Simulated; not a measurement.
**2 structures of Br: ranking of polymorphs by energy**

Which structure of Br is lowest? A script is to give a ranking of polymorphs by energy; the system is 2 structures of Br.

Computed with an electronic-structure code through its Python package. Level of theory: DFT r2SCAN, plane waves, PAW.

## Step 1: The structure

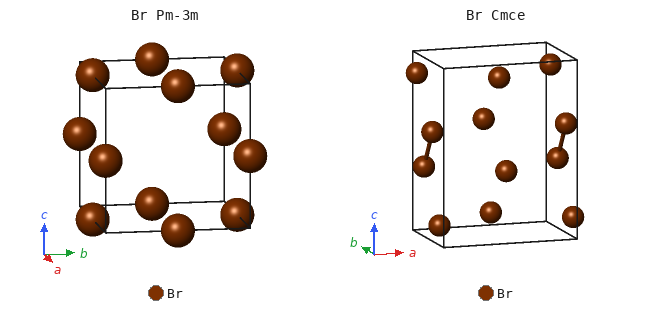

The starting structures, one conventional cell each, each at its own scale.

The script holds or builds the structure itself.

## Step 2: Script

br.py

```python
# -*- coding: utf-8 -*-
"""Which structure of Br is lowest in energy, after relaxing cells and atoms."""

import csv
import warnings

import dft as az
from ase import Atoms
import numpy as np
import spglib


def ground_state(name, crystal):
    calc = (
        crystal.calculation()
        .functional("r2scan")
        .basis(630)
        .accuracy("low")
        .scf(lower_state_search="off")
        .kpoints(spacing=0.3)
        .occupations("fermi_dirac", width=0.02)
        .stress()
        .band_table()
    )
    calc = calc.relax(force_tolerance=0.03, cell=True)
    return calc.run(threads=1, pin="off")


def gap_ev(outcome):
    # nan where the run reports no band edges: a metal, overlapping bands, or a gap that is small against the smearing
    edges = outcome.report.get("band_edges_ev")
    return edges[1] - edges[0] if edges else float("nan")


def space_group(outcome):
    sites = outcome.report["lattice"]["sites"]
    kinds = sorted({site["symbol"] for site in sites})
    cell = (outcome.lattice.cell_ang, [site["position_frac"] for site in sites], [kinds.index(site["symbol"]) for site in sites])
    return spglib.get_spacegroup(cell, symprec=0.01)


def volume_per_atom(outcome):
    return abs(np.linalg.det(outcome.lattice.cell_ang)) / len(outcome.lattice.sites)


def main():
    warnings.simplefilter("ignore", az.DeckWarning)

    phases = {}
    atoms = Atoms(
        ["Br", "Br", "Br"],
        scaled_positions=[
            (0.5, 0.0, 0.0),
            (0.0, 0.5, 0.0),
            (0.0, 0.0, 0.5),
        ],
        cell=[
            (4.59764, 0.0, 0.0),
            (0.0, 4.59764, 0.0),
            (0.0, 0.0, 4.59764),
        ],
        pbc=True,
    )
    pm_3m = az.Crystal.from_ase(atoms)
    phases["Pm-3m"] = pm_3m
    cmce = (
        az.Lattice.from_parameters(4.087259, 4.087259, 8.7023, alpha=90.0, beta=90.0, gamma=69.25537)
        .atom("Br", (0.8651, 0.1349, 0.1099))
        .atom("Br", (0.6349, 0.3651, 0.6099))
        .atom("Br", (0.1349, 0.8651, 0.8901))
        .atom("Br", (0.3651, 0.6349, 0.3901))
    )
    phases["Cmce"] = cmce

    done = {}
    for name, crystal in phases.items():
        done[name] = ground_state(name, crystal)
        print(f"{name}: {done[name].report['energy_sigma0_ev']:.4f} eV, {len(done[name].lattice.sites)} atoms")

    energy = {name: o.report["energy_sigma0_ev"] / len(o.lattice.sites) for name, o in done.items()}
    lowest = min(energy.values())
    rows = [(name, len(o.lattice.sites), 1000 * (energy[name] - lowest), gap_ev(o), space_group(o), volume_per_atom(o)) for name, o in done.items()]
    rows.sort(key=lambda row: row[2])
    with open("polymorphs.csv", "w", newline="") as handle:
        writer = csv.writer(handle)
        writer.writerow(["phase", "atoms", "dE (meV/atom)", "gap (eV)", "space group", "V (A^3/atom)"])
        writer.writerows([round(v, 4) if isinstance(v, float) else v for v in row] for row in rows)
    print(open("polymorphs.csv").read())
    print("lowest in energy:", rows[0][0])


if __name__ == "__main__":
    main()
```

## Step 3: The run

Command:

```console
$ python br.py
```

Log:

```text
Pm-3m: -8376.5338 eV, 3 atoms
Cmce: -11171.4394 eV, 4 atoms
phase,atoms,dE (meV/atom),gap (eV),space group,V (A^3/atom)
Cmce,4,0.0,1.6836,Cmce (64),33.1028
Pm-3m,3,681.9212,nan,Pm-3m (221),30.9815

lowest in energy: Cmce
```

Run time: 1.9 min. Hardware: 1 thread of Intel Xeon Platinum 8259CL at 2.50GHz (Skylake/Cascade Lake), shared host; peak memory 0.76 GiB.

Lines on the test bed's own set-up are left out of the output.

A comment line of the script is reworded here; the code is as run.

## Step 4: Run by run

From the records of these 2 runs:

```csv
run,system,space group at the end,energy from run 2 (meV/atom),final volume (Å³/atom),pressure (GPa),gap on the mesh (eV),SCF cycles in all,CPU time (s)
1,Br (3 atoms),Pm-3m,681.92,30.98,0.03,0.00,18,15
2,Br (4 atoms),Cmce,0.00,33.10,0.00,1.68,48,95
```

Energies are extrapolated to zero smearing width, as in the script. 

## Step 5: The relaxation of run 1, step by step

Relaxation path:

| step | energy from step 1 (eV/cell) | largest force component (eV/Å) | pressure (GPa) | volume (Å³) |
| --- | --- | --- | --- | --- |
| 1 | 0.0000 | 0.0000 | -1.10 | 97.19 |
| 2 | -0.0143 | 0.0000 | -0.28 | 94.00 |
| 3 | -0.0153 | 0.0000 | 0.03 | 92.94 |
| 4 | -0.0149 | 0.0000 | 0.03 | 92.94 |

Step 1 is the start. Step 4 repeats the geometry before it on a plane-wave basis chosen anew for that cell, so its energy need not be comparable with the rows above.

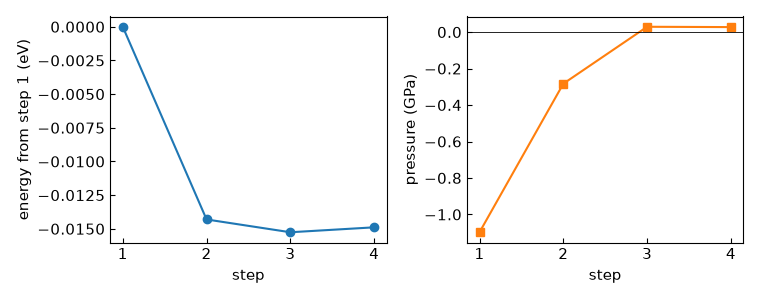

Energy and pressure along the relaxation.

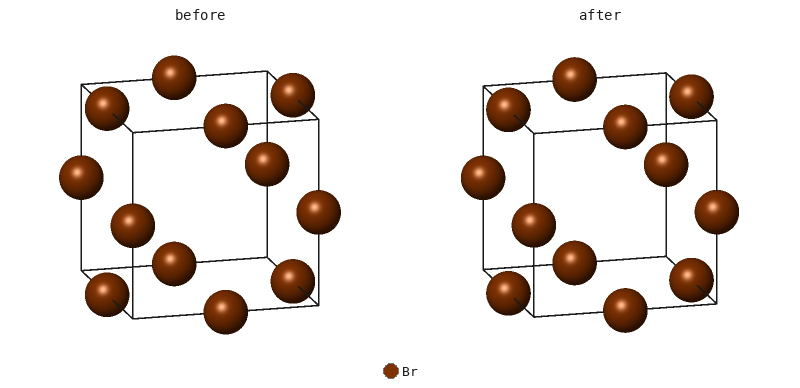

The structure before (left) and after (right) the relaxation, drawn at the same scale. The change is too small to see at this scale.

|  | before | after | change |
| --- | --- | --- | --- |
| a (Å) | 4.598 | 4.530 | -1.5 % |
| b (Å) | 4.598 | 4.530 | -1.5 % |
| c (Å) | 4.598 | 4.530 | -1.5 % |
| volume (Å³/atom) | 32.40 | 30.98 | -4.4 % |
| shortest distance (Å) | 3.251 | 3.203 | -1.5 % |
| space group (0.01 Å) | Pm-3m | Pm-3m | same |

Forces and stress were held to the start's 48 operations: a distortion of lower symmetry was not tested.

## Step 6: The relaxation of run 2, step by step

Step by step:

| step | E - E(step 1) (eV/cell) | largest force component (eV/Å) | pressure (GPa) | volume (Å³) |
| --- | --- | --- | --- | --- |
| 1 | 0.0000 | 0.5163 | 0.72 | 135.95 |
| 2 | -0.0453 | 0.1077 | 0.32 | 131.76 |
| 3 | -0.0589 | 0.0129 | -0.03 | 131.14 |
| 4 | -0.0641 | 0.0297 | 0.07 | 130.03 |
| 5 | -0.0657 | 0.0390 | -0.03 | 131.18 |
| 6 | -0.0683 | 0.0373 | -0.13 | 133.26 |
| 7 | -0.0696 | 0.0187 | -0.03 | 132.30 |
| 8 | -0.0696 | 0.0063 | 0.00 | 132.41 |
| 9 | -0.0695 | 0.0065 | 0.00 | 132.41 |

Step 1 is the start. Step 9 repeats the geometry before it on a plane-wave basis chosen anew for that cell, so its energy need not be comparable with the rows above.

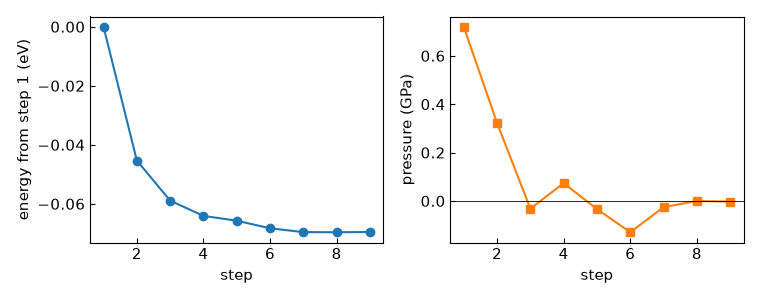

Energy and pressure along the relaxation.

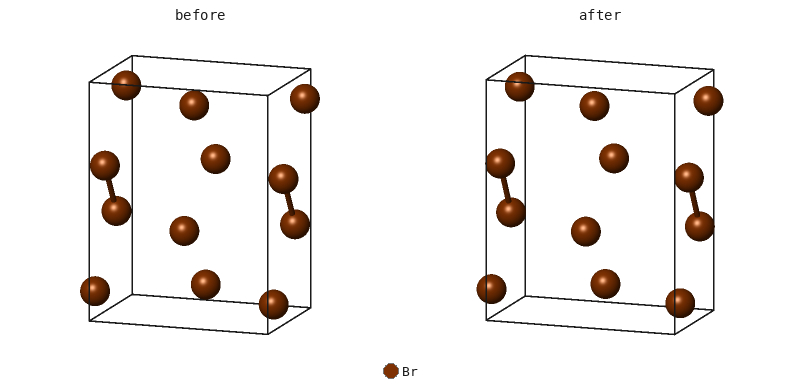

The structure before (left) and after (right) the relaxation, drawn at the same scale.

Lengths and angles in the start's conventional setting:

|  | before | after | change |
| --- | --- | --- | --- |
| a (Å) | 6.726 | 7.109 | +5.7 % |
| b (Å) | 4.645 | 4.249 | -8.5 % |
| c (Å) | 8.702 | 8.766 | +0.7 % |
| volume (Å³/atom) | 33.99 | 33.10 | -2.6 % |
| shortest distance (Å) | 2.287 | 2.351 | +2.8 % |
| space group (0.01 Å) | Cmce | Cmce | same |

The run keeps the 8 symmetry operations of the start, so it could not have lowered the symmetry.

## Step 7: Results

| quantity | value |
| --- | --- |
| runs compared | 2 |
| lowest | run 2 (Br (4 atoms)) |
| next above it by | 681.9 meV/atom |
| moves of the relaxation of run 1 | 2 |
| energy gained in run 1 (ahead of the last change of basis) | 5.1 meV/atom |
| last largest force component of run 1 | 0.0000 eV/Å |
| relaxed conventional cell of run 1 | a = 4.530 Å, b = 4.530 Å, c = 4.530 Å, α = 90.00°, β = 90.00°, γ = 90.00° |
| space group at the end of run 1 | Pm-3m |
| moves of the relaxation of run 2 | 7 |
| energy gained in run 2 (ahead of the last change of basis) | 17.4 meV/atom |
| last largest force component of run 2 | 0.0065 eV/Å |
| relaxed conventional cell of run 2 | a = 7.109 Å, b = 4.249 Å, c = 8.766 Å, α = 90.00°, β = 90.00°, γ = 90.00° |
| space group at the end of run 2 | Cmce |

By space group at the end of each run: Cmce (+0 meV an atom, 33.1 Å³) and Pm-3m (+682 meV an atom, 31.0 Å³). In run 1, the volume shrank by 4.4 % over 2 moves, and the space group stayed Pm-3m. In run 2, over 7 moves the cell shrank by 2.6 % in volume, and the space group stayed Cmce. Caveats:
- For the metals among these cells the mesh is coarse, so their volumes and pressures are rough.
- The ranking holds among these structures alone, at zero temperature; the ground state may be another structure. Differences under about 40 meV an atom lie within the error of mesh and functional. Whether this is the phase that is stable at ambient conditions was not tested.
